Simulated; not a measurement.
# Phonon dispersion of TlBi₂ by LDA and PBEsol

TlBi₂ (space group P6/mmm, No. 191). Each set was computed at the lattice constants that its functional gives at zero pressure. Both runs share their settings: phonons by linear response on a 2 × 2 × 4 mesh of wavevectors (a plane-wave cutoff of 420 eV and 12 × 12 × 16 k-points).

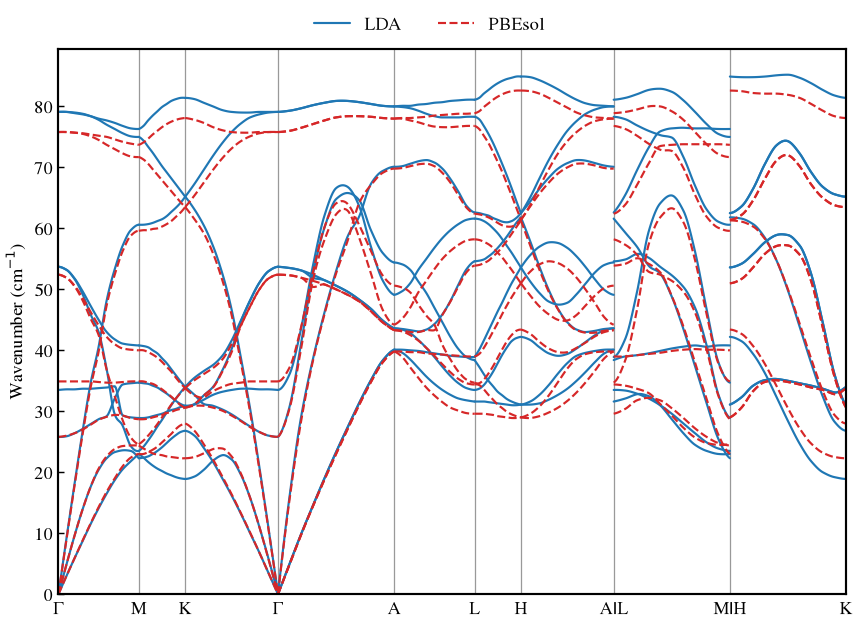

| functional | lattice constants | highest frequency on the path |
| --- | --- | --- |
| LDA | a = 5.557 Å and c = 3.328 Å | 85.2 cm⁻¹ |
| PBEsol | a = 5.610 Å and c = 3.365 Å | 82.6 cm⁻¹ |

LDA has the smaller cell and the higher top frequency, PBEsol the larger cell and the lower: 3.1 % more volume goes with a top frequency 3.1 % lower. At L the lowest branch lies at 31.6 cm⁻¹ (LDA) and 29.6 cm⁻¹ (PBEsol).

Measured cost of the runs behind these results (DFPT phonons, TlBi2, 3 atoms, k-mesh 12×12×16, cutoff 420 eV, q-mesh 2×2×4), on shared hosts:

| level | hardware | wall time |
| --- | --- | --- |
| LDA | 4 threads of Intel Xeon at 2.50GHz (Skylake/Cascade Lake) | 25 min |
| PBEsol | 4 threads of Arm Neoverse V2 | 11 min |
